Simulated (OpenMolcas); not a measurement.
**Multiconfigurational calculation for Pa⁴⁺**

System: Pa⁴⁺, among 4 point charges of −1.5 e at 2.26 Å, tetrahedron (Td), whose field is part of the energies.
Method: state-averaged CASSCF, active space 1 electron in the shell 5f, basis ANO-RCC-VDZP, DKH2 scalar Hamiltonian, spin-orbit coupling by RASSI with atomic mean-field integrals (OpenMolcas).

### Input file
```
&GATEWAY
Coord
1

Pa 0.0 0.0 0.0
Basis=ANO-RCC-VDZP
Group=NoSym
NoMove
AngMom=0.0 0.0 0.0
AMFI
XField
4 Angstrom 0
1.304812 1.304812 1.304812 -1.500000
1.304812 -1.304812 -1.304812 -1.500000
-1.304812 1.304812 -1.304812 -1.500000
-1.304812 -1.304812 1.304812 -1.500000
&SEWARD
&RASSCF
FileOrb=start.orb
Symmetry=1
Spin=2
nActEl=1 0 0
Inactive=43
Ras2=7
CIRoot=7 7 1
SDav=7
CIMx=300
Iter=120 100
PrWF=0.3
OrbListing=Nothing
MaxOrb=0
>>> COPY $Project.JobIph JOB001
&RASSI
NrOfJobIphs=1 7
1 2 3 4 5 6 7
IphNames
JOB001
EJob
SpinOrbit
DIPRint=1.0
SOCoupling=1000.0
Subsets=2
Property=9
'ANGMOM' 1 'ANGMOM' 2 'ANGMOM' 3 'MLTPL  1' 1 'MLTPL  1' 2 'MLTPL  1' 3
'AMFI' 1 'AMFI' 2 'AMFI' 3
SOProperty=3
'ANGMOM' 1 'ANGMOM' 2 'ANGMOM' 3
```

The file start.orb holds starting orbitals from an earlier step. A driver script formed the levels outside the program, from RASSI's spin-orbit matrix and the active-space energies, averaged over the components of each term or state.

Launched with:
```bash
OMP_NUM_THREADS=1 MOLCAS_MEM=2252 MOLCAS_PROJECT=a pymolcas a.inp > a.log  # once for each step of the input, in one work folder
```

### Output (extracts)
```
--- SEWARD ---
Basis set label: PA.ANO-RCC...8S7P5D3F1G.

      Electronic valence basis set:
      ------------------
      Associated Effective Charge  91.000000 au
      Associated Actual Charge     91.000000 au
      Nuclear Model: Point charge

      Shell  nPrim  nBasis  Cartesian Spherical Contaminant
         s      27       8        X
         p      24       7        X
         d      18       5                 X
         f      14       3                 X
         g       6       1                 X
                  Relativistic Douglas-Kroll-Hess integrals:
                    - DKH order of Hamiltonian: 2
                    - DKH order of Properties : 0
                  Atomic mean-field integrals
--- RASSCF ---
Wave function specifications:
      -----------------------------

      Number of closed shell electrons          86
      Number of electrons in active shells       1
      Max number of holes in RAS1 space          0
      Max nr of electrons in RAS3 space          0
      Number of inactive orbitals               43
      Number of active orbitals                  7
      Number of secondary orbitals              34
      Spin quantum number                      0.5
      State symmetry                             1
Orbital specifications:
      -----------------------

      Symmetry species                           1
                                                 a
      Frozen orbitals                            0
      Inactive orbitals                         43
      Active orbitals                            7
      RAS1 orbitals                              0
      RAS2 orbitals                              7
      RAS3 orbitals                              0
      Secondary orbitals                        34
      Deleted orbitals                           0
      Number of basis functions                 84
      Number of CSFs                             7
      Number of root(s) required                 7
      Iter CI   SX   CI       RASSCF       Energy    max ROT     max BLB   max BLB  Level Ln srch  Step   QN
          iter iter root      energy       change     param      element    value   shift minimum  type update
 Nr of preliminary CI iterations:   1
      Total energies have been shifted. Add               -27000.00 au
        1   1    8    0  -180.95683804    0.00E+00  -1.34E-01*  41  53 1  2.04E-01*  0.41   0.00    SX    NO
        2   1    8    0  -181.05253310   -9.57E-02* -2.48E-02   37  66 1  4.83E-02*  0.50   0.00    SX    NO
        3   1    7    0  -181.05758566   -5.05E-03*  1.30E-02   43  55 1  1.51E-02*  0.50   0.00    SX    NO
        4   1    7    0  -181.05822594   -6.40E-04*  8.08E-03   42  62 1  7.03E-03*  0.50   0.00    SX    NO
        5   1    7    0  -181.05835522   -1.29E-04*  7.35E-03   42  62 1  3.41E-03*  0.50   1.94    LS   YES
        6   1    6    0  -181.05839475   -3.95E-05*  2.56E-03   38  67 1 -1.42E-03*  0.50   1.03    QN   YES
        7   1    6    0  -181.05840030   -5.55E-06* -2.15E-03   41  53 1 -5.79E-04*  0.50   1.44    QN   YES
        8   1    5    0  -181.05840164   -1.34E-06*  4.81E-04   41  60 1 -1.09E-04*  0.50   1.13    QN   YES
        9   1    5    0  -181.05840173   -8.76E-08*  2.27E-04   43  64 1  5.50E-05   0.50   1.47    LS   YES
       10   1    5    0  -181.05840174   -1.00E-08* -4.74E-05   43  55 1  7.07E-05   0.50   1.00    QN   YES
       11   1    4    0  -181.05840175   -9.22E-09  -1.81E-05   43  55 1  2.32E-05   0.50   1.40    QN   YES
      Convergence after 11 iterations
       12   1    4    0  -181.05840175   -1.01E-09  -1.81E-05   39  68 1 -1.97E-06   0.50   1.40    QN   YES
      Natural orbitals and occupation numbers for root  1
      sym 1:  -0.000000   0.000000   0.000000  -0.000000  -0.000000  -0.000000   1.000000
      Natural orbitals and occupation numbers for root  2
      sym 1:   1.000000   0.000000   0.000000   0.000000  -0.000000   0.000000   0.000000
      Natural orbitals and occupation numbers for root  3
      sym 1:   0.000000   0.000000   0.000000   1.000000  -0.000000   0.000000   0.000000
::    RASSCF root number  1 Total energy: -27181.06124810
::    RASSCF root number  2 Total energy: -27181.06124810
::    RASSCF root number  3 Total energy: -27181.06124810
::    RASSCF root number  4 Total energy: -27181.05732126
::    RASSCF root number  5 Total energy: -27181.05732126
::    RASSCF root number  6 Total energy: -27181.05732126
::    RASSCF root number  7 Total energy: -27181.05310414
--- RASSI ---
SPIN-FREE ENERGIES:
  (Shifted by EMIN (a.u.) =     -27181.0612480961)

 SF State       Relative EMIN(au)   Rel lowest level(eV)    D:o, cm**(-1)      L_eff

     1             0.0000000000        0.0000000000              0.0000         3.0
     2             0.0000000000        0.0000000000              0.0000         3.0
     3             0.0000000000        0.0000000000              0.0000         3.0
     4             0.0039268323        0.1068545514            861.8401         3.0
     5             0.0039268323        0.1068545514            861.8401         3.0
     6             0.0039268323        0.1068545514            861.8401         3.0
     7             0.0081439525        0.2216082383           1787.3910         3.0
     Dipole printing threshold changed to   1.00000000E+00

++ Dipole transition strengths (spin-free states):
   -----------------------------------------------
     for osc. strength at least  1.00000000E+00

  ( Max oscillator strength is only    1.3314955839755261E-005 )
--
Eigenvalues of complex Hamiltonian:
   -----------------------------------
  (Shifted by EMIN (a.u.) =     -27181.0612480961)

 SO State       Relative EMIN(au)   Rel lowest level(eV)    D:o, cm**(-1)     J-value

     1            -0.0151333817        0.0000000000              0.0000         2.2
     2            -0.0151333817        0.0000000000              0.0000         2.2
     3            -0.0151333817        0.0000000001              0.0000         1.7
     4            -0.0151333817        0.0000000001              0.0000         1.7
     5            -0.0109786180        0.1130568792            911.8652         2.0
     6            -0.0109786180        0.1130568792            911.8652         2.0
     7             0.0123198205        0.7470396883           6025.2814         2.8
     8             0.0123198205        0.7470396883           6025.2814         2.8
     9             0.0149743971        0.8192743985           6607.8937         2.9
    10             0.0149743971        0.8192743986           6607.8937         2.6
    11             0.0149743971        0.8192743986           6607.8937         2.6
    12             0.0149743971        0.8192743985           6607.8937         2.9
    13             0.0189012163        0.9261285923           7469.7309         2.8
    14             0.0189012163        0.9261285923           7469.7309         2.8
Weights of the five most important spin-orbit-free states for each spin-orbit state.

 SO State  Total energy (au)           Spin-free states, spin, and weights
 -------------------------------------------------------------------------------------------------------
    1        -0.015133       3 0.5  0.3656    1 0.5  0.1850    2 0.5  0.1514    4 0.5  0.1361    5 0.5  0.0919
    2        -0.015133       3 0.5  0.3258    1 0.5  0.2305    2 0.5  0.1456    4 0.5  0.1231    6 0.5  0.0949
    3        -0.015133       2 0.5  0.3115    1 0.5  0.2765    6 0.5  0.1238    3 0.5  0.1140    5 0.5  0.1048
    4        -0.015133       2 0.5  0.3274    1 0.5  0.2440    3 0.5  0.1305    5 0.5  0.1206    6 0.5  0.1087
    5        -0.010979       7 0.5  0.3600    4 0.5  0.2133    6 0.5  0.2133    5 0.5  0.2133    1 0.5  0.0000
    6        -0.010979       7 0.5  0.3600    4 0.5  0.2133    6 0.5  0.2133    5 0.5  0.2133    1 0.5  0.0000
    7         0.012320       3 0.5  0.3333    1 0.5  0.3333    2 0.5  0.3333    4 0.5  0.0000    6 0.5  0.0000
    8         0.012320       3 0.5  0.3333    1 0.5  0.3333    2 0.5  0.3333    4 0.5  0.0000    6 0.5  0.0000
    9         0.014974       5 0.5  0.2894    6 0.5  0.2388    4 0.5  0.1737    2 0.5  0.1328    1 0.5  0.0980
   10         0.014974       4 0.5  0.2943    6 0.5  0.2291    5 0.5  0.1785    3 0.5  0.1315    1 0.5  0.1007
   11         0.014974       4 0.5  0.2943    6 0.5  0.2291    5 0.5  0.1786    3 0.5  0.1315    1 0.5  0.1007
   12         0.014974       5 0.5  0.2894    6 0.5  0.2388    4 0.5  0.1737    2 0.5  0.1328    1 0.5  0.0980
```

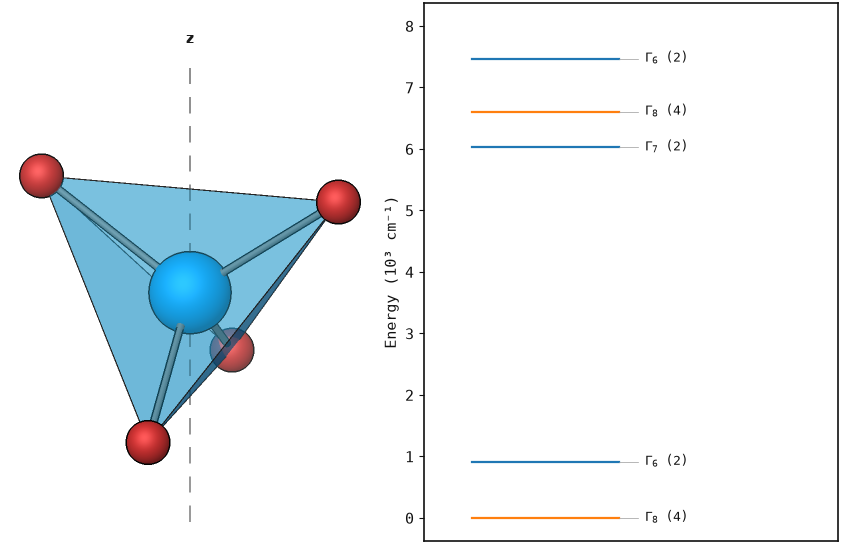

Figure 1. Pa⁴⁺ (5f) among 4 point charges of −1.5 e at 2.26 Å, arranged as: tetrahedron (Td), with its levels. Labels give the representation in O, Td, D4 or D3 as the site allows (double group for half-integer spin) where it could be assigned and, in brackets, the degeneracy; spin-free states, where drawn, share the zero of the spin-orbit levels. The ground level is Γ₈, 4-fold degenerate, 100 % from states of spin multiplicity 2, effective J = 2.49, with |mJ| = 1/2 the largest share (50 %). The next level lies at 912 cm⁻¹ (Γ₆). The lowest J multiplet spreads over 912 cm⁻¹.

### Key numbers

```
                                 quantity                      value
                                  outcome                  converged
      energy of the lowest spin-free term       −27181.06125 hartree
    energy of the lowest spin-orbit level       −27181.07638 hartree
largest spread among components of a term                   0.0 cm⁻¹
                                 hardware  1 CPU thread, shared host
                                wall time                      4.2 s
```

### Remarks

Caveats: point charges have no covalency.
